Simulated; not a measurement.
```cif
data_structure
_symmetry_space_group_name_H-M 'P 1'
_symmetry_Int_Tables_number 1
_cell_length_a 3.0679
_cell_length_b 3.0679
_cell_length_c 4.9690
_cell_angle_alpha 90.000
_cell_angle_beta 90.000
_cell_angle_gamma 120.000
_cell_volume 40.50
loop_
_atom_site_label
_atom_site_type_symbol
_atom_site_fract_x
_atom_site_fract_y
_atom_site_fract_z
_atom_site_occupancy
Al1 Al 0.96917 0.96917 0.99953 1
Ga1 Ga 0.34894 0.68227 0.49721 1
N1 N 0.30435 0.63768 0.11254 1
N2 N 0.01068 0.01068 0.62712 1
```

Space group P1; a structure from a database of computed crystals, not necessarily the ambient phase; changed on purpose from its base cell (mode 4 frozen in at -0.097 Å, equal normal strain along x, y and z -0.0250); not relaxed (largest force 0.5 eV/Å); computed pressure about 17 GPa in this cell; PAW files of the earlier set (soft_1).

Computed with an electronic-structure code, DFT PBEsol, scalar-relativistic, plane waves, PAW.

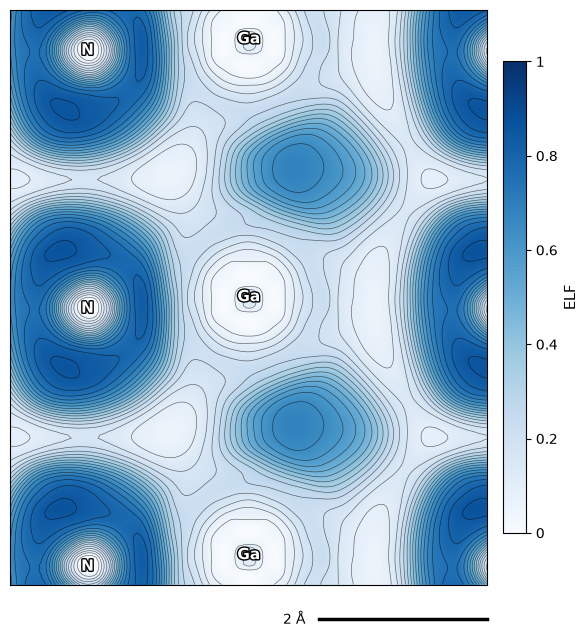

AlGaN2. ELF on the (11̄0) plane of the conventional cell.

Describe what can be read from this map.

Answer. The plane passes through Ga and N nuclei. Atoms just off the plane (Al, 0.9 Å away and N, 0.9 Å away) can leave unmarked features too. Ga–N (1.92 Å): the ELF peaks at about 0.85 in the valence shell of N, 0.6 Å from its nucleus, and is about 0.45 at the midpoint.

Does the calculation give a band gap?

Answer. It is gapped, with a Kohn–Sham gap of 3.3 eV on the k-point mesh (the band edges may lie off the mesh, which would make the gap smaller).

Run time: the PBEsol single point behind this (4 atoms in its input) needed 25 s of wall time on one thread of AMD EPYC 7R43 (Zen 3), with a peak memory of 0.56 GiB. The command was `dft run input.yaml --threads 1 --pin off --max-ram 2048MiB --backend cpu --events-out ev --progress --plain --runs-dir out`. The host was shared, so the time is rough. The program was a development build.
